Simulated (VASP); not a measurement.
# LiCl: Cl into a neighbouring Cl vacancy

Wanted: the minimum-energy path in LiCl for this move: Cl into a neighbouring Cl vacancy. The start is a cell from a database of measured crystal structures.

Calculated with VASP 6.6.1; PBEsol; plane waves and PAW (Cl, Li).

The database entry behind the starting cell differs from later determinations by our own check (0.1 to 0.3 % short, probably kX units), so it need not match the best structure at ambient conditions.

## (1) The host crystal

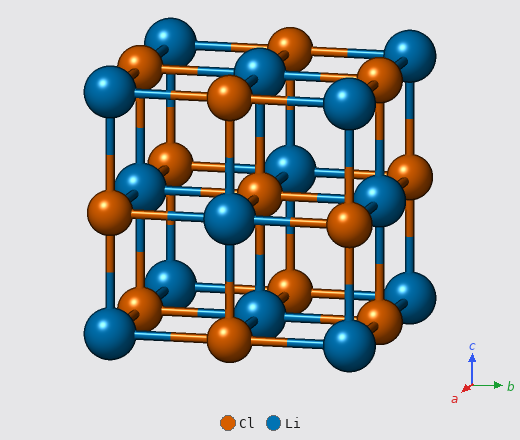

Start, viewed slightly off an axis; chlorine orange, lithium blue. This picture shows the conventional cell, with its axes. Some periodic images of atoms are drawn too.

Coordinates:

```cif
data_structure
_symmetry_space_group_name_H-M 'P 1'
_symmetry_Int_Tables_number 1
_cell_length_a 3.6271
_cell_length_b 3.6271
_cell_length_c 3.6271
_cell_angle_alpha 60.000
_cell_angle_beta 60.000
_cell_angle_gamma 60.000
_cell_volume 33.74
loop_
_atom_site_label
_atom_site_type_symbol
_atom_site_fract_x
_atom_site_fract_y
_atom_site_fract_z
_atom_site_occupancy
Cl1 Cl 0.50000 0.50000 0.50000 1
Li2 Li 0.00000 0.00000 0.00000 1
```

## (2) Relax the host

First cell and atoms are relaxed at a raised cutoff, so that later runs start from this functional's own cell.

Contents of INCAR:

```
SYSTEM = LiCl
PREC = Accurate
ENCUT = 350
EDIFF = 1E-06
NELM = 120
ISMEAR = 0
SIGMA = 0.1
LREAL = .FALSE.
ALGO = Normal
GGA = PS
NBANDS = 10
LORBIT = 11
LWAVE = .FALSE.
LCHARG = .FALSE.
KPAR = 6
IBRION = 2
NSW = 40
ISIF = 3
EDIFFG = -0.02
POTIM = 0.4
```

Contents of POSCAR:

```
LiCl
1.0
    0.0000000000      2.5647700000      2.5647700000
    2.5647700000      0.0000000000      2.5647700000
    2.5647700000      2.5647700000      0.0000000000
Cl Li
1 1
Direct
    0.5000000000      0.5000000000      0.5000000000
    0.0000000000      0.0000000000      0.0000000000
```

Contents of KPOINTS:

```
Automatic mesh
0
Gamma
6 6 6
0 0 0
```

The projector-augmented-wave data sets are Cl and Li (PBE family, release 64).

Started as:

```
> mpirun -np 6 vasp_std
```

The log of the run:

```text
[banner, memory and clock lines left out]
running    6 mpi-ranks, on    1 nodes
 distrk:  each k-point on    1 cores,    6 groups
 distr:  one band on    1 cores,    1 groups

 POSCAR found type information on POSCAR ClLi
 POSCAR found :  2 types and       2 ions
|                                                                             |
|           W    W    AA    RRRRR   N    N  II  N    N   GGGG   !!!           |
|           W    W   A  A   R    R  NN   N  II  NN   N  G    G  !!!           |
|           W    W  A    A  R    R  N N  N  II  N N  N  G       !!!           |
|           W WW W  AAAAAA  RRRRR   N  N N  II  N  N N  G  GGG   !            |
|           WW  WW  A    A  R   R   N   NN  II  N   NN  G    G                |
|           W    W  A    A  R    R  N    N  II  N    N   GGGG   !!!           |
|                                                                             |
|     For optimal performance we recommend to set                             |
|       NCORE = 2 up to number-of-cores-per-socket                            |
|     NCORE specifies how many cores store one orbital (NPAR=cpu/NCORE).      |
|     This setting can greatly improve the performance of VASP for DFT.       |
|     The default, NCORE=1 might be grossly inefficient on modern             |
|     multi-core architectures or massively parallel machines. Do your        |
|     Unfortunately you need to use the default for GW and RPA                |
|     calculations (for HF NCORE is supported but not extensively tested      |
|     yet).                                                                   |
|                                                                             |

|                                                                             |
|               ----> ADVICE to this user running VASP <----                  |
|                                                                             |
|     You enforced a specific xc type in the INCAR file but a different       |
|     [... a line on the potential file left out ...]
|     I HOPE YOU KNOW WHAT YOU ARE DOING!                                     |
|                                                                             |

 LDA part: xc-table for (Slater+PW92), standard interpolation
 POSCAR, INCAR and KPOINTS ok, starting setup
 FFT: planning ... GRIDC
 FFT: planning ... GRID_SOFT
 FFT: planning ... GRID
 WAVECAR not read
 entering main loop
       N       E                     dE             d eps       ncg     rms          rms(c)
DAV:   1     0.154006709313E+02    0.15401E+02   -0.29440E+03   368   0.456E+02
DAV:   2    -0.692125062891E+01   -0.22322E+02   -0.21989E+02   372   0.943E+01
DAV:   3    -0.766429321327E+01   -0.74304E+00   -0.74255E+00   384   0.186E+01
DAV:   4    -0.766909706968E+01   -0.48039E-02   -0.48032E-02   402   0.170E+00
DAV:   5    -0.766912579374E+01   -0.28724E-04   -0.28724E-04   404   0.119E-01    0.194E+00
DAV:   6    -0.762131314277E+01    0.47813E-01   -0.13276E-01   352   0.167E+00    0.139E+00
DAV:   7    -0.762224287797E+01   -0.92974E-03   -0.33187E-02   382   0.928E-01    0.745E-01
DAV:   8    -0.762467901818E+01   -0.24361E-02   -0.30976E-03   374   0.408E-01    0.135E-01
DAV:   9    -0.762467110494E+01    0.79132E-05   -0.29441E-05   400   0.372E-02    0.916E-02
DAV:  10    -0.762469802691E+01   -0.26922E-04   -0.83176E-05   356   0.504E-02    0.690E-02
DAV:  11    -0.762469006085E+01    0.79661E-05   -0.21626E-05   354   0.223E-02    0.111E-02
DAV:  12    -0.762468973591E+01    0.32494E-06   -0.10277E-06   230   0.635E-03
   1 F= -.76246897E+01 E0= -.76246897E+01  d E =-.762469E+01
 curvature:   0.00 expect dE= 0.000E+00 dE for cont linesearch  0.000E+00
 trial: gam= 0.00000 g(F)=  0.752E-62 g(S)=  0.325E-02 ort = 0.000E+00 (trialstep = 0.100E+01)
 search vector abs. value=  0.325E-02
 bond charge predicted
       N       E                     dE             d eps       ncg     rms          rms(c)
DAV:   1    -0.763681658141E+01   -0.12127E-01   -0.18629E-01   326   0.256E+00    0.597E-01
DAV:   2    -0.762813200311E+01    0.86846E-02   -0.22455E-02   328   0.731E-01    0.153E-01
DAV:   3    -0.762731517590E+01    0.81683E-03   -0.44405E-03   358   0.345E-01    0.120E-01
DAV:   4    -0.762731295373E+01    0.22222E-05   -0.46587E-05   346   0.473E-02    0.225E-02
DAV:   5    -0.762731284440E+01    0.10934E-06   -0.13051E-05   342   0.178E-02    0.613E-03
DAV:   6    -0.762731246135E+01    0.38305E-06   -0.17509E-07   200   0.308E-03
   2 F= -.76273125E+01 E0= -.76273125E+01  d E =-.262273E-02
 trial-energy change:   -0.002623  1 .order   -0.002603   -0.003254   -0.001951
 step:   2.2398(harm=  2.4977)  dis= 0.00000  next Energy=    -7.628560 (dE=-0.387E-02)
 bond charge predicted
       N       E                     dE             d eps       ncg     rms          rms(c)
DAV:   1    -0.764344146444E+01   -0.16129E-01   -0.28875E-01   322   0.319E+00    0.747E-01
DAV:   2    -0.763005877680E+01    0.13383E-01   -0.34231E-02   326   0.907E-01    0.191E-01
DAV:   3    -0.762877797798E+01    0.12808E-02   -0.69217E-03   352   0.433E-01    0.150E-01
DAV:   4    -0.762877199325E+01    0.59847E-05   -0.72078E-05   346   0.590E-02    0.282E-02
DAV:   5    -0.762877129672E+01    0.69653E-06   -0.20393E-05   340   0.223E-02    0.763E-03
DAV:   6    -0.762877081597E+01    0.48075E-06   -0.27132E-07   202   0.386E-03
   3 F= -.76287708E+01 E0= -.76287708E+01  d E =-.408108E-02
 curvature:  -1.21 expect dE=-0.354E-04 dE for cont linesearch -0.354E-04
 trial: gam=-0.08582 g(F)=  0.497E-61 g(S)=  0.293E-04 ort = 0.309E-03 (trialstep = 0.125E+01)
 search vector abs. value=  0.263E-06
 reached required accuracy - stopping structural energy minimisation
```

The job ended after 4 s (6 MPI ranks of AMD EPYC 7R43, shared host; peak memory 0.59 GiB; 20 s of CPU time).

The logs omit lines about the potential files and the build; timing stands in the text.

From OUTCAR (step 2):

```text
ion  position               nearest neighbor table
   1  0.500  0.500  0.500-   2 2.56   2 2.56   2 2.56   2 2.56   2 2.56   2 2.56
   2  0.000  0.000  0.000-   1 2.56   1 2.56   1 2.56   1 2.56   1 2.56   1 2.56

  LATTYP: Found a face centered cubic cell.
 ALAT       =     5.1295400000

 Subroutine GETGRP returns: Found 48 space group operations
 (whereof 48 operations were pure point group operations)

The static configuration has the point symmetry O_h .

 Found     16 irreducible k-points:

   k-points           NKPTS =     16   k-points in BZ     NKDIM =     16   number of bands    NBANDS=     10

   dimension x,y,z NGX =    24 NGY =   24 NGZ =   24
   dimension x,y,z NGXF=    48 NGYF=   48 NGZF=   48

   ENCUT  =  350.0 eV  25.72 Ry    5.07 a.u.   5.53  5.53  5.53*2*pi/ulx,y,z

   NELECT =       8.0000    total number of electrons

 k-points in reciprocal lattice and weights: Automatic mesh
   0.00000000  0.00000000  0.00000000       0.005
   0.16666667  0.00000000  0.00000000       0.037
   0.33333333  0.00000000  0.00000000       0.037
   0.50000000  0.00000000  0.00000000       0.019
   0.16666667  0.16666667  0.00000000       0.028
   0.33333333  0.16666667  0.00000000       0.111
   0.50000000  0.16666667  0.00000000       0.111
  -0.33333333  0.16666667  0.00000000       0.111
  -0.16666667  0.16666667  0.00000000       0.056
[...]
-0.33333333  0.33333333  0.16666667       0.111
  -0.33333333  0.50000000  0.16666667       0.056

 average (electrostatic) potential at core
       1 -92.7194       2 -26.7568

 E-fermi :   1.0651

 k-point     1 :       0.0000    0.0000    0.0000
  band No.  band energies     occupation
      1     -12.8886      2.00000
      2       0.6253      2.00000
      3       0.6253      2.00000
      4       0.6253      2.00000
      5       6.9358      0.00000
      6      12.4599      0.00000
      7      12.4599      0.00000
      8      12.4599      0.00000
      9      15.2629      0.00000
    ...

 k-point     2 :       0.1667    0.0000    0.0000
  band No.  band energies     occupation
      1     -12.7449      2.00000
      2      -0.2965      2.00000
      3       0.5498      2.00000
      4       0.5498      2.00000
      5       7.6265      0.00000
      6      11.4427      0.00000
      7      12.0777      0.00000
      8      12.0777      0.00000
      9      13.7943      0.00000
    ...

 k-point     3 :       0.3333    0.0000    0.0000
  band No.  band energies     occupation
      1     -12.4300      2.00000
      2      -1.7486      2.00000
      3       0.4114      2.00000
      4       0.4114      2.00000
      5       7.5595      0.00000
      6      10.5962      0.00000
      7      10.5962      0.00000
      8      12.4086      0.00000
      9      15.7379      0.00000
    ...

  Total       -0.0224782     -0.0224782     -0.0224782      0.0000000     -0.0000000      0.0000000
  in kB       -1.1008226     -1.1008226     -1.1008226      0.0000000     -0.0000000      0.0000000
  external PRESSURE =      -1.1008226 kB  Pullay stress =       0.0000000 kB

  energy-cutoff  :      350.00
  volume of cell :       32.72
      direct lattice vectors                 reciprocal lattice vectors
    -0.000000000  2.538488224  2.538488224    -0.196967626  0.196967626  0.196967626
     2.538488224  0.000000000  2.538488224     0.196967626 -0.196967626  0.196967626
     2.538488224  2.538488224  0.000000000     0.196967626  0.196967626 -0.196967626

 POSITION                                       TOTAL-FORCE (eV/Angst)
 -----------------------------------------------------------------------------------
      2.53849      2.53849      2.53849        -0.000000     -0.000000     -0.000000
      0.00000      0.00000      0.00000         0.000000      0.000000      0.000000
 -----------------------------------------------------------------------------------
    total drift:                               -0.000000     -0.000000      0.000000

  FREE ENERGIE OF THE ION-ELECTRON SYSTEM (eV)
  ---------------------------------------------------
  free  energy   TOTEN  =        -7.6287708160 eV

  energy  without entropy=       -7.6287708160  energy(sigma->0) =       -7.62877082

 reached required accuracy - stopping structural energy minimisation

 total charge
# of ion       s       p       d       tot
------------------------------------------
    1        1.579   3.562   0.000   5.141
    2        0.064   0.122   0.000   0.186
--------------------------------------------------
tot          1.644   3.683   0.000   5.327

[... 3 further parts left out ...]
```

CONTCAR:

```
LiCl
   1.00000000000000
    -0.0000000000000000    2.5384882244802904    2.5384882244802904
     2.5384882244802904    0.0000000000000000    2.5384882244802904
     2.5384882244802904    2.5384882244802904    0.0000000000000000
  Cl              Li
     1     1
Direct
     0.5000000000000000    0.5000000000000000    0.5000000000000000
     0.0000000000000000    0.0000000000000000    0.0000000000000000
```

The gap is read on the k-mesh alone, so it is an upper bound where the band edges lie off the mesh. The PAW data sets were made with PBE, which is usual practice but a small mismatch for other functionals. The run keeps the 48 symmetry operations of its start, so it cannot find a distortion of lower symmetry.

Relaxation path:

| step | energy less that of the first step (eV) | largest force (eV/Å) | pressure (GPa) | volume (Å³) |
| --- | --- | --- | --- | --- |
| 1 | 0.0000 | 0.0000 | -1.13 | 33.74 |
| 2 | -0.0026 | 0.0000 | -0.68 | 33.28 |
| 3 | -0.0041 | 0.0000 | -0.11 | 32.72 |

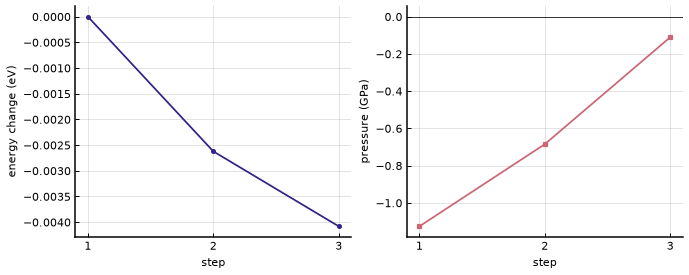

Energy and pressure along the relaxation.

| conventional cell, symmetrised | before | after | change |
| --- | --- | --- | --- |
| a (Å) | 5.130 | 5.077 | -1.0 % |
| b (Å) | 5.130 | 5.077 | -1.0 % |
| c (Å) | 5.130 | 5.077 | -1.0 % |
| volume (Å³/atom) | 16.87 | 16.36 | -3.0 % |

Final coordinates:

```cif
data_structure
_symmetry_space_group_name_H-M 'P 1'
_symmetry_Int_Tables_number 1
_cell_length_a 3.5900
_cell_length_b 3.5900
_cell_length_c 3.5900
_cell_angle_alpha 60.000
_cell_angle_beta 60.000
_cell_angle_gamma 60.000
_cell_volume 32.72
loop_
_atom_site_label
_atom_site_type_symbol
_atom_site_fract_x
_atom_site_fract_y
_atom_site_fract_z
_atom_site_occupancy
Cl1 Cl 0.50000 0.50000 0.50000 1
Li2 Li 0.00000 0.00000 0.00000 1
```

A gap read on the k-mesh alone can miss the band edges.

This step gave:

```
electronic cycles              : 24
electrons                      : 8
free energy (TOTEN)            : -7.629 eV
Fermi energy                   : 1.065 eV
metallic                       : no
gap on the k-mesh              : 6.311 eV
least direct gap on the k-mesh : 6.311 eV
```

The run ended after 3 ionic steps, 0.004 eV below its first step, once forces and stress met EDIFFG = -0.02.

(Continued in part 2 of 6.)

[Lines on the potential files, build, host, timing and source positions are cut from VASP's logs without a mark.]

[Logs are printed without paths, hosts, clocks, repeated set-up lines and the standing remarks that a program may print on its own settings, such as how far it seeks lower states.]

[Hosts, paths, dates, database ids (printed as entryN), source tags and the programs' standing remarks are cut or masked in the printed files.]

[Runs that stopped without an error message from VASP are left out.]
